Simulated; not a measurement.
## BeS (F-43m): thermal expansion from first principles

Wanted: α(T), C_P(T) and B(T) of BeS in the quasi-harmonic approximation.

What experiment has found for this phase:
- heat capacity C_P per formula unit 34.2 J/mol/K and bulk modulus 105 GPa near room temperature (given in “High-Throughput Prediction of Finite-Temperature Properties using the Quasi-Harmonic Approximation”, 2016, arXiv:1603.06924)

Main program and level: unnamed code; DFT LDA, scalar-relativistic, plane waves, PAW, in the first sound run; inputs show where later runs differ.

The database entry behind the starting cell differs from later determinations by our own check (0.1 to 0.3 % short, probably kX units), so it need not match the best structure at ambient conditions.

## Step 1: Starting point

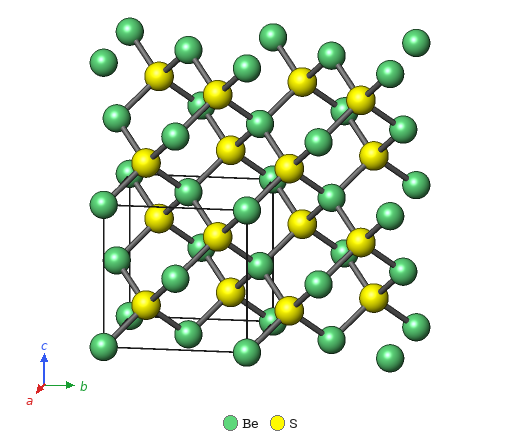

The starting structure, seen slightly off an axis (beryllium green, sulfur yellow). 1×2×2 cells are drawn. This picture shows the conventional cell, with its axes. Bonds to atoms that aren't drawn are left out. Some periodic images of atoms are drawn too.

Structure file:

```cif
data_structure
_symmetry_space_group_name_H-M 'F-43m'
_symmetry_Int_Tables_number 216
_cell_length_a 4.8500
_cell_length_b 4.8500
_cell_length_c 4.8500
_cell_angle_alpha 90.000
_cell_angle_beta 90.000
_cell_angle_gamma 90.000
_cell_volume 114.08
loop_
_atom_site_label
_atom_site_type_symbol
_atom_site_symmetry_multiplicity
_atom_site_Wyckoff_symbol
_atom_site_fract_x
_atom_site_fract_y
_atom_site_fract_z
_atom_site_occupancy
Be1 Be 4 a 0.00000 0.00000 0.00000 1
S1 S 4 d 0.25000 0.25000 0.75000 1
```

## Step 2: A first coarse run

A cheap single point shows whether the cell is a metal or an insulator and how far it is from rest; that sets the k-mesh and the occupations of what follows.

The input, input.yaml:

```yaml
crystal:
  lattice:
    - [0.0, 2.425, 2.425]
    - [2.425, 0.0, 2.425]
    - [2.425, 2.425, 0.0]
  atoms:
    - { symbol: Be, position: [0.0, 0.0, 0.0] }
    - { symbol: S, position: [0.25, 0.25, 0.25] }
kpoints:
  mp_grid: { grid: [6, 6, 6] }
hamiltonian:
  xc: lda
scf:
  occupations: { method: gaussian, width: 0.1 }
output:
  forces: true
  stress: true
  eigenvalues: true
```

On the command line:

```
dft run input.yaml --threads 4 --pin off --max-ram 16384MiB --backend cpu --events-out ev --progress --plain --runs-dir out
```

Numbers of over 12 decimals in the logs are rounded to 6 here.

Output:

```text
Engine: dft, aarch64-unknown-linux-gnu
Pseudopotentials: kind: paw
Pseudopotential: Be, paw, valence charge 2, recommended cutoff 420 eV (normal), Be.paw
Pseudopotential: S, paw, valence charge 6, recommended cutoff 420 eV (normal), S.paw
Functional definition: SPW92
  exchange = slater_x
  correlation = pw_c
Crystal: 2 atoms, lattice volume = 28.521 Å³
Basis set: ecut = 420 eV, 537 PW (Γ)
Bands: 8, of which v1, the nominal top of the filled ones, is band 4 counted from 1 (3 counted from 0)
Symmetry: 24 space group operations
Space group: F-43m (ITA 216), of the structure as read, at distance tolerance 3.1e-5 Å
k-points: 16 of 216 (time reversal used)
Non-local potential: Be, projectors of the file, l = 0: 2, l = 1: 2, l = 2: 1
Non-local potential: S, projectors of the file, l = 0: 2, l = 1: 2, l = 2: 2
PAW form: soft (Blöchl's): semilocal exchange-correlation on the pseudo side does not see the compensation charge
PAW frozen core: Be, regenerated for the run's functional, and the local potential with it (the file was generated under x = pbe(κ = 0.804, μ = 0.219515), c = pbe(β = 0.066725))
PAW frozen core: S, regenerated for the run's functional, and the local potential with it (the file was generated under x = pbe(κ = 0.804, μ = 0.219515), c = pbe(β = 0.066725))
PAW one-centre angular grid: Be, 110 points (default); XC on 64 Gauss nodes
PAW one-centre angular grid: S, 110 points (default); XC on 64 Gauss nodes
Initial density: superposition of atomic densities (neutral atoms: chi_scale 0, normalization atom), corrected by the library's trained network
Initial wavefunctions: pseudopotential atomic-orbital guess
Functional: x = slater, c = lda
SCF iter   1: F=—  HF=-960.007333 eV  |F-HF|=—  |Δ(HF+E_count)|=         —  Δρ=4.47e-3  dr2=3.51e-3  ethr=1.77e-3  ⟨swp⟩=5.1  Hψ=1047  notcnv=0
preconditioner: auto → none  [insulator: Δε(μ)=2.871 eV  Ē_g=12.642 eV  σ=0.100 eV  W_gap=1.00  n_scr=0 (ndim 8)  ℏωp=19.7 eV  f_vac=0.000  D(μ)=0.00/eV (n_scr^D=0)  ε∞_Penn≈3.4]
SCF iter   2: F=—  HF=-960.006535 eV  |F-HF|=—  |Δ(HF+E_count)|=   7.97e-4  Δρ=2.14e-3  dr2=7.37e-4  ethr=4.39e-5  ⟨swp⟩=1.0  Hψ=256  notcnv=0
SCF iter   3: F=—  HF=-960.006377 eV  |F-HF|=—  |Δ(HF+E_count)|=   1.58e-4  Δρ=2.99e-4  dr2=3.30e-5  ethr=9.21e-6  ⟨swp⟩=1.1  Hψ=133  notcnv=0
SCF iter   4: F=—  HF=-960.006369 eV  |F-HF|=—  |Δ(HF+E_count)|=   8.42e-6  Δρ=5.04e-5  dr2=7.39e-7  ethr=4.13e-7  ⟨swp⟩=2.2  Hψ=181  notcnv=0
iter 5 did not close the SCF: its close was put off for the readings that it lacked (scf_convergence_deferred on its scf_iter line)
SCF iter   5: F=-960.006369 eV  HF=-960.006369 eV  |F-HF|=5.67e-8  |Δ(HF+E_count)|=   7.79e-8  Δρ=1.59e-5  dr2=8.91e-8  ethr=9.24e-9  ⟨swp⟩=2.6  Hψ=194  notcnv=0
SCF iter   6: F=-960.006369 eV  HF=-960.006369 eV  |F-HF|=4.39e-9  |Δ(HF+E_count)|=   2.53e-8  Δρ=4.00e-6  dr2=6.12e-9  ethr=1.11e-9  ⟨swp⟩=2.6  Hψ=455  notcnv=0
SCF 1 converged in 6 iterations: F = -960.006369 eV  dr2 = 6.12e-9
  greatest PAW one-centre occupation: 0.837 electrons in one spin orbital (limit 2), on the S atom at site 1 (counted from 0), in its partial waves of l = 0
SCF converged after 6 iterations
Free energy (F): -960.006369 eV
Harris-Foulkes:  -960.006369 eV  (|F-HF|=4.39e-9)
Internal energy: -960.006369 eV  (E = F + TS)
E sigma→0 (E₀):  -960.006369 eV
Fermi energy:    6.614925 eV
--- Per-component energies (eV) ---
  E_band       = 0.001281
  E_kinetic    = 128.637841
  E_local      = -116.953555  (includes V_loc(G=0)·N_el)
  E_nonlocal   = 33.929895
  E_hartree    = 35.332243
  E_xc         = -116.329262
  E_vxc        = -109.199067  (∫ρ·V_xc dr)
  E_paw        = -623.986626  (= ΣΔE_a)
  E_vpaw       = -7.078790  (= ΣTr[D̂ρ^β])
  E_aug_tail   = 0.000001  (compensation charges beyond the density's cutoff)
  E_ewald      = -300.820390
  E_core_change = 0.183485  (= ΣΔE_core)
  E_smearing   = -0.000000  (= −TS)
  E_closure    = -0.000000  (closes the sum)
  Σ components = -960.006369   (vs F -960.006369, Δ=0.00e0)
--- Forces (eV/Å), atoms counted from 1 ---
  atom   1  Be     0.00000000    -0.00000000     0.00000000
  atom   2  S      0.00000000    -0.00000000    -0.00000000
  max |Σ_I F_I| component: 4.12e-16 eV/Å
--- Stress (GPa, compression-positive) ---
       -3.161836       0.000000       0.000000
        0.000000      -3.161836       0.000000
       -0.000000       0.000000      -3.161836
  P = ⅓ Tr σ = -3.1618 GPa (-31.618 kbar)
--- Band table (eV; the first three rows and the last of 16) ---
  k-point 0: bands = ["-8.5027", "5.1667", "5.1667", "5.1667", "10.6828", "10.6828", "10.6828", "10.8232"]
  k-point 1: bands = ["-8.1903", "3.2507", "4.8350", "4.8350", "10.5729", "11.2486", "11.2486", "12.8577"]
  k-point 2: bands = ["-7.4081", "0.5612", "4.3266", "4.3266", "10.5278", "11.6695", "11.6695", "15.3213"]
  k-point 15: bands = ["-6.2877", "0.5509", "1.7096", "1.9171", "10.1260", "11.6791", "14.9908", "15.4771"]
```

Wall time 0.71 s (4 threads of Arm Neoverse V2, shared host); peak memory 0.24 GiB.

A gap read on the k-mesh alone can miss the band edges.

This step gave:

* pressure: -3.162 GPa
* gap on the k-mesh: 2.896 eV
* volume per atom: 14.26 Å³

The start is under -3.2 GPa at this level and looks like an insulator or semiconductor on this mesh.

## Step 3: Finding the static equilibrium

The vibrations must be taken about the equilibrium of this functional, not about the starting cell, so the structure is relaxed.

input.yaml, the sections that differ from step 2:

```yaml
kpoints:
  mp_grid: { grid: [8, 8, 8] }
scf:
  occupations: { method: gaussian, width: 0.02 }
relax:
  adjacent_minimum: "off"
  f_tol: 0.005
  max_steps: 80
  cell: { stress_tol: 0.05 }
# crystal, hamiltonian, output: as in step 2
```

Output:

```text
[...]
Crystal: 2 atoms, lattice volume = 28.521 Å³
Basis set: ecut = 420 eV, 537 PW (Γ)
Bands: 8, of which v1, the nominal top of the filled ones, is band 4 counted from 1 (3 counted from 0)
Symmetry: 24 space group operations
[...]
k-points: 29 of 512 (time reversal used)
[...]
SCF iter   1: F=—  HF=-960.010334 eV  |F-HF|=—  |Δ(HF+E_count)|=         —  Δρ=4.52e-3  dr2=3.64e-3  ethr=1.77e-3  ⟨swp⟩=5.6  Hψ=1935  notcnv=0
[...]
SCF iter   6: F=-960.009289 eV  HF=-960.009289 eV  |F-HF|=6.12e-9  |Δ(HF+E_count)|=   1.69e-8  Δρ=4.45e-6  dr2=8.15e-9  ethr=8.21e-10  ⟨swp⟩=2.9  Hψ=812  notcnv=0
SCF 1 converged in 6 iterations: F = -960.009289 eV  dr2 = 8.15e-9
[...]
relax step   1: F+E_penalty+E_count = -960.00928947 eV  Δ(F+E_penalty+E_count) = +0.000e0 eV  max|allowed force component| = 1.492e-16 eV/Å  Δτ_max = 0.0000 Å  P = -3.201 GPa  Ω = 28.521 Å³  (6 SCF iters, dr2 threshold 1.00e-7 eV, accepted)
Crystal: 2 atoms, lattice volume = 27.976 Å³
[...]
iter 1 solved again at ethr=1.28e-5 eV; its pass at ethr=3.10e-3 eV (dr2=1.02e-3 eV) is discarded
[...]
SCF iter   4: F=-960.017209 eV  HF=-960.017209 eV  |F-HF|=7.72e-9  |Δ(HF+E_count)|=   3.31e-7  Δρ=2.85e-5  dr2=1.35e-7  ethr=2.50e-9  ⟨swp⟩=5.7  Hψ=1217  notcnv=0
SCF 2 converged in 4 iterations: F = -960.017209 eV  dr2 = 1.35e-7
relax step   2: F+E_penalty+E_count = -960.01720901 eV  Δ(F+E_penalty+E_count) = -7.920e-3 eV  max|allowed force component| = 2.544e-17 eV/Å  Δτ_max = 0.0000 Å  P = -1.398 GPa  Ω = 27.976 Å³  energy of the carried Pulay correction = +4.439e-5 eV  (4 SCF iters, dr2 threshold 2.00e-7 eV, accepted)
Crystal: 2 atoms, lattice volume = 27.567 Å³
[...]
SCF iter   4: F=-960.018961 eV  HF=-960.018961 eV  |F-HF|=6.72e-9  |Δ(HF+E_count)|=   1.52e-7  Δρ=2.17e-5  dr2=7.88e-8  ethr=2.50e-9  ⟨swp⟩=5.2  Hψ=1197  notcnv=0
SCF 3 converged in 4 iterations: F = -960.018961 eV  dr2 = 7.88e-8
[...]
relax step   3: F+E_penalty+E_count = -960.01896112 eV  Δ(F+E_penalty+E_count) = -1.752e-3 eV  max|allowed force component| = 4.857e-17 eV/Å  Δτ_max = 0.0000 Å  P = +0.068 GPa  Ω = 27.567 Å³  energy of the carried Pulay correction = +7.820e-5 eV  (4 SCF iters, dr2 threshold 2.00e-7 eV, accepted)
[...]
relax step   4: F+E_penalty+E_count = -960.01896339 eV  Δ(F+E_penalty+E_count) = -2.270e-6 eV  max|allowed force component| = 1.272e-17 eV/Å  Δτ_max = 0.0000 Å  P = -0.002 GPa  Ω = 27.586 Å³  energy of the carried Pulay correction = +7.665e-5 eV  (3 SCF iters, dr2 threshold 1.15e-8 eV, accepted)
[...]
SCF iter   1: F=—  HF=-960.018890 eV  |F-HF|=—  |Δ(HF+E_count)|=         —  Δρ=2.08e-5  dr2=1.48e-8  ethr=7.82e-7  ⟨swp⟩=2.3  Hψ=2556  notcnv=0
eigensolver tolerance schedule: the retry pair's looser diagonalisation over-reported the residual by 4211.66 of it (diagonalisation noise at an unbounded share of the residual, at the tolerance the schedule requests for it); recorded, not acted on — ethr = c·dr2/N_el stays at c = 1.0e-1
[...]
SCF iter   2: F=—  HF=-960.018890 eV  |F-HF|=—  |Δ(HF+E_count)|=   5.70e-7  Δρ=1.07e-5  dr2=3.31e-9  ethr=1.86e-10  ⟨swp⟩=2.4  Hψ=360  notcnv=0
[...]
SCF iter   4: F=-960.018890 eV  HF=-960.018890 eV  |F-HF|=7.05e-12  |Δ(HF+E_count)|=  1.13e-10  Δρ=1.94e-7  dr2=1.03e-11  ethr=1.00e-12  ⟨swp⟩=4.0  Hψ=1010  notcnv=0
SCF 5 converged in 4 iterations: F = -960.018890 eV  dr2 = 1.03e-11
relax step   5: F+E_penalty+E_count = -960.01888968 eV  Δ(F+E_penalty+E_count) = +7.371e-5 eV  max|allowed force component| = 1.619e-17 eV/Å  Δτ_max = 0.0000 Å  P = -0.003 GPa  Ω = 27.586 Å³  stress off target by 3.35e-3 GPa  SCF on the basis re-selected at this cell (its energy is not comparable with the rows above)  (4 SCF iters)
basis re-selected at this cell: Δ(F+E_penalty+E_count) = +7.371e-5 eV, ΔP = -0.002 GPa vs the last step (what re-selecting the basis moved, of the pressure what is left beyond the Pulay correction that the steps carried, after the strain that the cell walked since its last selection, with what the two solves' SCF thresholds leave and, on support functions, any second-order correction that the steps lacked; it is no m [...]
SCF converged after 4 iterations
Free energy (F): -960.018890 eV
[...]
Internal energy: -960.018890 eV  (E = F + TS)
E sigma→0 (E₀):  -960.018890 eV
Fermi energy:    6.966589 eV
[...]
--- Stress (GPa, compression-positive) ---
       -0.003350      -0.000000      -0.000000
       -0.000000      -0.003350       0.000000
       -0.000000       0.000000      -0.003350
  P = ⅓ Tr σ = -0.0034 GPa (-0.034 kbar)
--- Band table (eV; the first three rows and the last of 29) ---
[...]
--- Relaxed structure (4 steps of the walk, 4 accepted, 1 SCFs on fresh bases) ---
  F+E_penalty+E_count = -960.01888968 eV   max|allowed force component| = 1.619e-17 eV/Å   (the final SCF, on the basis selected at the relaxed cell)
  cell:  # Å, volume = 27.5859 Å³
    - [0, 2.398201, 2.398201]
    - [2.398201, 0, 2.398201]
    - [2.398201, 2.398201, 0]
  atoms:
    - { symbol: Be, position: [0, 0, 0] }
    - { symbol: S, position: [0.25, 0.25, 0.25] }
```

Elapsed: 1.2 s, on 4 threads; peak memory 0.28 GiB; 3.6 s of CPU time.

Step by step:

| step | energy less that of the first step (eV) | largest force component (eV/Å) | pressure (GPa) | volume (Å³) |
| --- | --- | --- | --- | --- |
| 1 | 0.0000 | 0.0000 | -3.20 | 28.52 |
| 2 | -0.0079 | 0.0000 | -1.40 | 27.98 |
| 3 | -0.0097 | 0.0000 | 0.07 | 27.57 |
| 4 | -0.0097 | 0.0000 | 0.00 | 27.59 |
| 5* | -0.0096 | 0.0000 | 0.00 | 27.59 |

Relaxation steps marked * repeat the geometry before them on a plane-wave basis chosen anew for their cell, so energy and pressure can jump there.

Forces are held to the 24 operations that the run works with; a distortion that breaks them can't arise in this run.

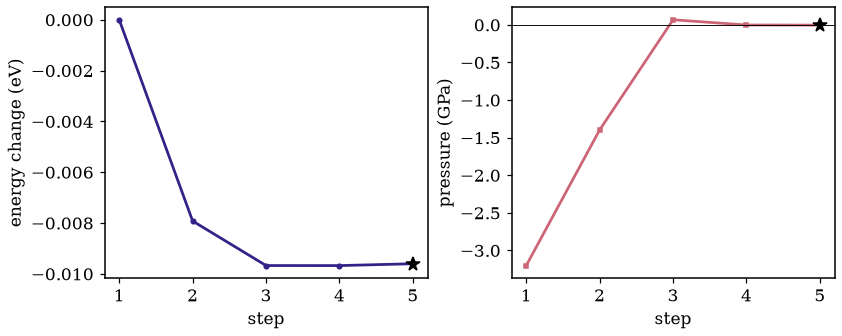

Energy and pressure along the relaxation. Stars mark steps on a basis chosen anew.

| conventional cell, symmetrised | before | after | change |
| --- | --- | --- | --- |
| a (Å) | 4.850 | 4.796 | -1.1 % |
| b (Å) | 4.850 | 4.796 | -1.1 % |
| c (Å) | 4.850 | 4.796 | -1.1 % |
| volume (Å³/atom) | 14.26 | 13.79 | -3.3 % |

The relaxed structure:

```cif
data_structure
_symmetry_space_group_name_H-M 'P 1'
_symmetry_Int_Tables_number 1
_cell_length_a 3.3916
_cell_length_b 3.3916
_cell_length_c 3.3916
_cell_angle_alpha 60.000
_cell_angle_beta 60.000
_cell_angle_gamma 60.000
_cell_volume 27.59
loop_
_atom_site_label
_atom_site_type_symbol
_atom_site_fract_x
_atom_site_fract_y
_atom_site_fract_z
_atom_site_occupancy
Be1 Be 0.00000 0.00000 0.00000 1
S2 S 0.25000 0.25000 0.25000 1
```

This step gave:

```yaml
pressure: -0.003350 GPa
gap_on_the_k_mesh: 2.825 eV
volume_per_atom: 13.79 Å³
```

The relaxation ends with a pressure of 0.00 GPa.

## Step 4: Relaxing to small residual forces and stress

The thresholds are tightened for a last relaxation ahead of the phonons, and where mesh or smearing change with them the cell follows.

input.yaml, the sections that differ from step 3:

```yaml
crystal:
  lattice:
    - [0.0, 2.3982014677, 2.3982014677]
    - [2.3982014677, 0.0, 2.3982014677]
    - [2.3982014677, 2.3982014677, 0.0]
  atoms:
    - { symbol: Be, position: [0.0, 0.0, 0.0] }
    - { symbol: S, position: [0.25, 0.25, 0.25] }
scf:
  occupations: { method: fixed }
relax:
  adjacent_minimum: "off"
  f_tol: 0.001
  max_steps: 60
  cell: { stress_tol: 0.01 }
# kpoints, hamiltonian, output: as in step 3
```

Output:

```text
[...]
Crystal: 2 atoms, lattice volume = 27.586 Å³
Basis set: ecut = 420 eV, 537 PW (Γ)
Bands: 8, of which v1, the nominal top of the filled ones, is band 4 counted from 1 (3 counted from 0)
Symmetry: 24 space group operations
[...]
k-points: 29 of 512 (time reversal used)
[...]
P = ⅓ Tr σ = -0.0033 GPa (-0.033 kbar)
--- Band table (eV; the first three rows and the last of 29) ---
[...]
--- Relaxed structure (1 steps of the walk, 1 accepted, 1 SCFs on fresh bases) ---
[...]
cell:  # Å, volume = 27.5859 Å³
    - [0.0, 2.3982014677, 2.3982014677]
    - [2.3982014677, 0.0, 2.3982014677]
    - [2.3982014677, 2.3982014677, 0.0]
  atoms:
    - { symbol: Be, position: [0.0, 0.0, 0.0] }
    - { symbol: S, position: [0.25, 0.25, 0.25] }
[key lines of the parts left out:]
SCF converged after 5 iterations
Free energy (F): -960.018890 eV
Fermi energy:    5.554331 eV
```

It took 0.57 s on 4 threads; peak memory 0.27 GiB.

Little changed from the start: no atom moved by 0.005 Å and no cell edge by 0.1 %.

Numbers from this step:

```yaml
pressure: -0.003347 GPa
```

The residual pressure is -0.0033 GPa, small enough for phonons.

(Continued in part 2 of 4.)

[Logs are printed without paths, hosts, clocks, repeated set-up lines and the standing remarks that a program may print on its own settings, such as how far it seeks lower states.]

[Hosts, paths, dates, database ids (printed as entryN), source tags and the programs' standing remarks are cut or masked in the printed files.]

[A step with changed settings may run another functional than the one named; its input shows which.]
